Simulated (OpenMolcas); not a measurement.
Multiconfigurational calculation, with input and output: Cu³⁺

System: Cu³⁺, among 3 point charges of −2.5 e at 1.82 Å, trigonal planar (D3h), whose field is part of the energies.
Method: state-averaged CASSCF, active space 8 electrons in the shell 3d, basis ANO-RCC-VTZP, DKH2 scalar Hamiltonian, spin-orbit coupling by RASSI with atomic mean-field integrals (OpenMolcas).

Log (extracts):
```
--- SEWARD ---
Basis set label: CU.ANO-RCC...6S5P3D2F1G.

      Electronic valence basis set:
      ------------------
      Associated Effective Charge  29.000000 au
      Associated Actual Charge     29.000000 au
      Nuclear Model: Point charge

      Shell  nPrim  nBasis  Cartesian Spherical Contaminant
         s      21       6        X
         p      15       5        X
         d      10       3                 X
         f       6       2                 X
         g       4       1                 X
                  Relativistic Douglas-Kroll-Hess integrals:
                    - DKH order of Hamiltonian: 2
                    - DKH order of Properties : 0
                  Atomic mean-field integrals
--- RASSCF ---
Wave function specifications:
      -----------------------------

      Number of closed shell electrons          18
      Number of electrons in active shells       8
      Max number of holes in RAS1 space          0
      Max nr of electrons in RAS3 space          0
      Number of inactive orbitals                9
      Number of active orbitals                  5
      Number of secondary orbitals              45
      Spin quantum number                      1.0
      State symmetry                             1
Orbital specifications:
      -----------------------

      Symmetry species                           1
                                                 a
      Frozen orbitals                            0
      Inactive orbitals                          9
      Active orbitals                            5
      RAS1 orbitals                              0
      RAS2 orbitals                              5
      RAS3 orbitals                              0
      Secondary orbitals                        45
      Deleted orbitals                           0
      Number of basis functions                 59
      Number of CSFs                            10
      Number of root(s) required                10
      Iter CI   SX   CI       RASSCF       Energy    max ROT     max BLB   max BLB  Level Ln srch  Step   QN
          iter iter root      energy       change     param      element    value   shift minimum  type update
 Nr of preliminary CI iterations:   1
      Total energies have been shifted. Add                -1000.00 au
        1   1   11    0  -657.01741325    0.00E+00  -1.61E-01*  10  27 1  7.99E-01*  0.00   0.00    SX    NO
        2   1   14    0  -657.38930490   -3.72E-01* -6.38E-02    9  23 1  4.68E-01*  0.00   0.00    SX    NO
        3   1   13    0  -657.45144492   -6.21E-02* -5.82E-02    8  22 1 -2.80E-01*  0.00   0.00    SX    NO
        4   1   13    0  -657.47759386   -2.61E-02* -4.59E-02    9  23 1  2.21E-01*  0.00   0.00    SX    NO
        5   1   13    0  -657.48958009   -1.20E-02* -1.86E-02    7  21 1 -1.70E-01*  0.00   0.56    LS   YES
        6   1   11    0  -657.51021144   -2.06E-02* -2.74E-03   11  28 1  1.38E-02*  0.00   1.09    QN   YES
        7   1    9    0  -657.51038712   -1.76E-04* -3.10E-04    9  23 1  9.06E-04*  0.00   0.98    QN   YES
        8   1    8    0  -657.51038770   -5.79E-07* -1.13E-04   12  17 1 -1.72E-04*  0.00   1.25    QN   YES
        9   1    5    0  -657.51038773   -3.78E-08*  7.17E-06    7  21 1 -2.04E-05   0.00   1.04    QN   YES
       10   1    3    0  -657.51038773   -2.95E-10  -6.35E-07    6  17 1  4.05E-06   0.00   1.14    QN   YES
      Convergence after 10 iterations
       11   1    3    0  -657.51038773   -6.82E-12  -6.35E-07   10  22 1 -3.05E-07   0.00   1.14    QN   YES
      Natural orbitals and occupation numbers for root  1
      sym 1:   1.500000   2.000000   1.500000   1.500000   1.500000
      Natural orbitals and occupation numbers for root  2
      sym 1:   1.500000   2.000000   1.500000   1.500000   1.500000
      Natural orbitals and occupation numbers for root  3
      sym 1:   1.403118   2.000000   1.596882   1.596882   1.403118
::    RASSCF root number  1 Total energy:  -1657.55331404
::    RASSCF root number  2 Total energy:  -1657.55330538
::    RASSCF root number  3 Total energy:  -1657.54323678
::    RASSCF root number  4 Total energy:  -1657.54235167
::    RASSCF root number  5 Total energy:  -1657.54235167
::    RASSCF root number  6 Total energy:  -1657.53800906
::    RASSCF root number  7 Total energy:  -1657.53800906
::    RASSCF root number  8 Total energy:  -1657.45957877
::    RASSCF root number  9 Total energy:  -1657.41686046
::    RASSCF root number 10 Total energy:  -1657.41686046
--- RASSCF ---
Wave function specifications:
      -----------------------------

      Number of closed shell electrons          18
      Number of electrons in active shells       8
      Max number of holes in RAS1 space          0
      Max nr of electrons in RAS3 space          0
      Number of inactive orbitals                9
      Number of active orbitals                  5
      Number of secondary orbitals              45
      Spin quantum number                      0.0
      State symmetry                             1
Orbital specifications:
      -----------------------

      Symmetry species                           1
                                                 a
      Frozen orbitals                            0
      Inactive orbitals                          9
      Active orbitals                            5
      RAS1 orbitals                              0
      RAS2 orbitals                              5
      RAS3 orbitals                              0
      Secondary orbitals                        45
      Deleted orbitals                           0
      Number of basis functions                 59
      Number of CSFs                            15
      Number of root(s) required                15
      Iter CI   SX   CI       RASSCF       Energy    max ROT     max BLB   max BLB  Level Ln srch  Step   QN
          iter iter root      energy       change     param      element    value   shift minimum  type update
 Nr of preliminary CI iterations:   1
      Total energies have been shifted. Add                -1000.00 au
        1   1   11    0  -657.41175194    0.00E+00   3.50E-03   10  27 1 -1.17E-02*  0.00   0.00    SX    NO
        2   1   11    0  -657.41185637   -1.04E-04* -1.54E-03    7  23 1 -9.11E-03*  0.00   0.00    SX    NO
        3   1   10    0  -657.41187188   -1.55E-05* -1.35E-03    7  23 1  6.09E-03*  0.00   0.00    SX    NO
        4   1   10    0  -657.41188136   -9.48E-06*  1.09E-03    7  23 1 -5.18E-03*  0.00   0.00    SX    NO
        5   1   10    0  -657.41188769   -6.33E-06*  4.89E-04    7  23 1  4.20E-03*  0.00   0.55    LS   YES
        6   1    6    0  -657.41190035   -1.27E-05* -6.47E-06    6  17 1  1.53E-05   0.00   1.00    QN   YES
        7   1    4    0  -657.41190035   -6.82E-10  -2.59E-06    6  17 1  4.59E-06   0.00   1.27    QN   YES
      Convergence after  7 iterations
        8   1    4    0  -657.41190035   -4.23E-11  -2.59E-06    6  17 1 -5.32E-07   0.00   1.27    QN   YES
      Natural orbitals and occupation numbers for root  1
      sym 1:   1.264760   1.767597   1.851442   1.851442   1.264760
      Natural orbitals and occupation numbers for root  2
      sym 1:   1.519838   2.000000   1.519838   1.480162   1.480162
      Natural orbitals and occupation numbers for root  3
      sym 1:   1.519838   2.000000   1.480162   1.519838   1.480162
::    RASSCF root number  1 Total energy:  -1657.47751157
::    RASSCF root number  2 Total energy:  -1657.46492930
::    RASSCF root number  3 Total energy:  -1657.46492930
::    RASSCF root number  4 Total energy:  -1657.45801324
::    RASSCF root number  5 Total energy:  -1657.45801324
::    RASSCF root number  6 Total energy:  -1657.44806712
::    RASSCF root number  7 Total energy:  -1657.44806712
::    RASSCF root number  8 Total energy:  -1657.42053617
::    RASSCF root number  9 Total energy:  -1657.42047259
::    RASSCF root number 10 Total energy:  -1657.39145814
::    RASSCF root number 11 Total energy:  -1657.39145814
::    RASSCF root number 12 Total energy:  -1657.37676653
::    RASSCF root number 13 Total energy:  -1657.37676653
::    RASSCF root number 14 Total energy:  -1657.37213840
::    RASSCF root number 15 Total energy:  -1657.20937783
--- RASSI ---
SPIN-FREE ENERGIES:
  (Shifted by EMIN (a.u.) =      -1657.5533140351)

 SF State       Relative EMIN(au)   Rel lowest level(eV)    D:o, cm**(-1)      L_eff

     1             0.0000000000        0.0000000000              0.0000         3.0
     2             0.0000086540        0.0002354878              1.8993         3.0
     3             0.0100772578        0.2742161550           2211.7024         2.8
     4             0.0109623642        0.2983011255           2405.9608         3.0
     5             0.0109623665        0.2983011878           2405.9613         3.0
     6             0.0153049747        0.4164695776           3359.0537         2.9
     7             0.0153049757        0.4164696065           3359.0539         2.9
    11             0.0758024607        2.0626900353          16636.7171         2.0
    12             0.0883847316        2.4050710698          19398.2064         2.1
    13             0.0883847324        2.4050710922          19398.2066         2.1
     8             0.0937352640        2.5506664731          20572.5125         1.5
    14             0.0953007987        2.5932668425          20916.1077         4.0
    15             0.0953007987        2.5932668425          20916.1077         4.0
    16             0.1052469154        2.8639144658          23099.0280         2.2
    17             0.1052469173        2.8639145172          23099.0284         2.2
    18             0.1327778632        3.6130697205          29141.3726         4.0
    19             0.1328414498        3.6148000006          29155.3282         4.0
     9             0.1364535750        3.7130909345          29948.0981         1.1
    10             0.1364535774        3.7130910001          29948.0986         1.1
    20             0.1618558933        4.4043232291          35523.2625         3.9
    21             0.1618558938        4.4043232427          35523.2626         3.9
    22             0.1765475074        4.8041024144          38747.6991         3.9
    23             0.1765475094        4.8041024690          38747.6995         3.9
    24             0.1811756305        4.9300400610          39763.4547         3.9
    25             0.3439362048        9.3589809134          75485.2718         0.1
     Dipole printing threshold changed to   1.00000000E+00

++ Dipole transition strengths (spin-free states):
   -----------------------------------------------
     for osc. strength at least  1.00000000E+00

  ( Max oscillator strength is only    8.8928320338980517E-006 )
--
Eigenvalues of complex Hamiltonian:
   -----------------------------------
  (Shifted by EMIN (a.u.) =      -1657.5533140351)

 SO State       Relative EMIN(au)   Rel lowest level(eV)    D:o, cm**(-1)     J-value

     1            -0.0063400063        0.0000000000              0.0000         1.6
     2            -0.0063400063        0.0000000000              0.0000         1.6
     3            -0.0015482745        0.1303896648           1051.6636         2.4
     4            -0.0015410052        0.1305874749           1053.2590         2.4
     5             0.0036863795        0.2728318581           2200.5373         2.8
     6             0.0036863810        0.2728318986           2200.5377         2.8
     7             0.0059476964        0.3343654254           2696.8390         3.7
     8             0.0065474637        0.3506859257           2828.4727         3.7
     9             0.0065474646        0.3506859509           2828.4729         3.7
    10             0.0082283997        0.3964265246           3197.3956         2.0
    11             0.0082297206        0.3964624685           3197.6855         2.0
    12             0.0091560201        0.4216683620           3400.9847         2.6
    13             0.0091560209        0.4216683817           3400.9849         2.6
    14             0.0130165214        0.5267179518           4248.2668         2.8
    15             0.0130165223        0.5267179780           4248.2670         2.8
    16             0.0169863072        0.6347413274           5119.5341         1.9
    17             0.0169863087        0.6347413685           5119.5344         1.9
    18             0.0174135438        0.6463670282           5213.3017         2.9
    19             0.0202050873        0.7223287952           5825.9746         1.8
    20             0.0202050883        0.7223288246           5825.9749         1.8
    21             0.0204128848        0.7279832551           5871.5809         2.1
    22             0.0760146985        2.2409856825          18074.7685         2.1
    23             0.0858826957        2.5095075652          20240.5435         1.9
    24             0.0858826962        2.5095075807          20240.5437         1.9
    25             0.0941197565        2.7336494089          22048.3694         2.0
    26             0.0954659718        2.7702817942          22343.8295         1.6
    27             0.0954659718        2.7702817942          22343.8295         1.6
    28             0.0965510037        2.7998070164          22581.9665         1.8
    29             0.0965510040        2.7998070229          22581.9666         1.8
    30             0.1045555146        3.0176208527          24338.7536         1.2
    31             0.1045555164        3.0176209012          24338.7540         1.2
    32             0.1329048751        3.7890462518          30560.7190         2.9
    33             0.1329683980        3.7907747981          30574.6607         2.9
    34             0.1353620627        3.8559097321          31100.0094         1.2
    35             0.1353620628        3.8559097350          31100.0094         1.2
    36             0.1367187125        3.8928260534          31397.7596         1.4
    37             0.1367187149        3.8928261185          31397.7601         1.4
    38             0.1384429815        3.9397458033          31776.1929         1.0
    39             0.1385002996        3.9413055084          31788.7727         1.1
    40             0.1621056348        4.5836394020          36969.5450         3.4
    41             0.1621056353        4.5836394151          36969.5451         3.4
Weights of the five most important spin-orbit-free states for each spin-orbit state.

 SO State  Total energy (au)           Spin-free states, spin, and weights
 -------------------------------------------------------------------------------------------------------
    1        -0.006340       1 1.0  0.4996    2 1.0  0.4988   14 0.0  0.0008   15 0.0  0.0008   17 0.0  0.0000
    2        -0.006340       1 1.0  0.4996    2 1.0  0.4988   15 0.0  0.0008   14 0.0  0.0008   16 0.0  0.0000
    3        -0.001548       1 1.0  0.8446    4 1.0  0.0774    5 1.0  0.0774   19 0.0  0.0006    3 1.0  0.0000
    4        -0.001541       2 1.0  0.8444    4 1.0  0.0775    5 1.0  0.0775   18 0.0  0.0006    3 1.0  0.0000
    5         0.003686       2 1.0  0.3232    1 1.0  0.3226    4 1.0  0.2882    6 1.0  0.0326    7 1.0  0.0326
    6         0.003686       2 1.0  0.3232    1 1.0  0.3226    5 1.0  0.2882    6 1.0  0.0326    7 1.0  0.0326
    7         0.005948       3 1.0  0.7582    6 1.0  0.1192    7 1.0  0.1192   11 0.0  0.0030   24 0.0  0.0003
    8         0.006547       3 1.0  0.5865    6 1.0  0.3276    5 1.0  0.0425    4 1.0  0.0425   13 0.0  0.0004
    9         0.006547       3 1.0  0.5865    7 1.0  0.3276    4 1.0  0.0425    5 1.0  0.0425   12 0.0  0.0004
   10         0.008228       4 1.0  0.4222    5 1.0  0.4222    1 1.0  0.1551   19 0.0  0.0004    3 1.0  0.0000
   11         0.008230       4 1.0  0.4221    5 1.0  0.4221    2 1.0  0.1554   18 0.0  0.0004    3 1.0  0.0000
   12         0.009156       5 1.0  0.3016    6 1.0  0.1899    7 1.0  0.1899    2 1.0  0.1579    1 1.0  0.1577
```

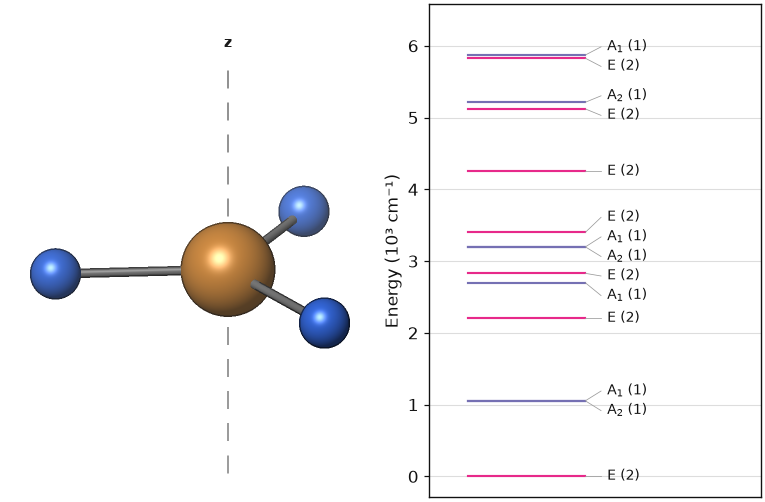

Fig. 1: Cu³⁺ (3d⁸) among 3 point charges of −2.5 e at 1.82 Å, arranged as: trigonal planar (D3h), with its levels. Labels give the representation in O, Td, D4 or D3 as the site allows (double group for half-integer spin) where it could be assigned and, in brackets, the degeneracy; spin-free states, where drawn, share the zero of the spin-orbit levels. The ground level is E, doubly degenerate, 100 % from states of spin multiplicity 3. Its principal g values are 0.00, 0.00 and 10.00, easy-axis. The next level lies at 1,050 cm⁻¹ (A₂).

Input:
```
&GATEWAY
Coord
1

Cu 0.0 0.0 0.0
Basis=ANO-RCC-VTZP
Group=NoSym
NoMove
AngMom=0.0 0.0 0.0
AMFI
XField
3 Angstrom 0
1.820000 0.000000 0.000000 -2.500000
-0.910000 1.576166 0.000000 -2.500000
-0.910000 -1.576166 0.000000 -2.500000
&SEWARD
&RASSCF
FileOrb=start.orb
Symmetry=1
Spin=3
nActEl=8 0 0
Inactive=9
Ras2=5
CIRoot=10 10 1
SDav=10
CIMx=300
Iter=120 100
PrWF=0.3
OrbListing=Nothing
MaxOrb=0
>>> COPY $Project.JobIph JOB001
&RASSCF
FileOrb=start.orb
Symmetry=1
Spin=1
nActEl=8 0 0
Inactive=9
Ras2=5
CIRoot=15 15 1
SDav=15
CIMx=300
Iter=120 100
PrWF=0.3
OrbListing=Nothing
MaxOrb=0
>>> COPY $Project.JobIph JOB002
&RASSI
NrOfJobIphs=2 10 15
1 2 3 4 5 6 7 8 9 10
1 2 3 4 5 6 7 8 9 10 11 12 13 14 15
IphNames
JOB001
JOB002
EJob
SpinOrbit
DIPRint=1.0
SOCoupling=1000.0
Subsets=2
Property=9
'ANGMOM' 1 'ANGMOM' 2 'ANGMOM' 3 'MLTPL  1' 1 'MLTPL  1' 2 'MLTPL  1' 3
'AMFI' 1 'AMFI' 2 'AMFI' 3
SOProperty=3
'ANGMOM' 1 'ANGMOM' 2 'ANGMOM' 3
```

The file start.orb holds starting orbitals from an earlier step. A driver script formed the levels outside the program, from RASSI's spin-orbit matrix and the active-space energies, averaged over the components of each term or state.

Command:
```bash
OMP_NUM_THREADS=1 MOLCAS_MEM=1689 MOLCAS_PROJECT=a pymolcas a.inp > a.log  # once for each step of the input, in one work folder
```

Key numbers:

- outcome: converged
- energy of the lowest spin-free term: −1657.55331 hartree
- energy of the lowest spin-orbit level: −1657.55965 hartree
- largest spread among components of a term: 0.0 cm⁻¹
- hardware: 1 CPU thread, shared host
- wall time: 5.6 s

Remarks:

Without dynamic correlation the splittings between terms come out too large, often by 20 to 50 %. Limits: point charges lack covalency, field too small at true ligand charges.
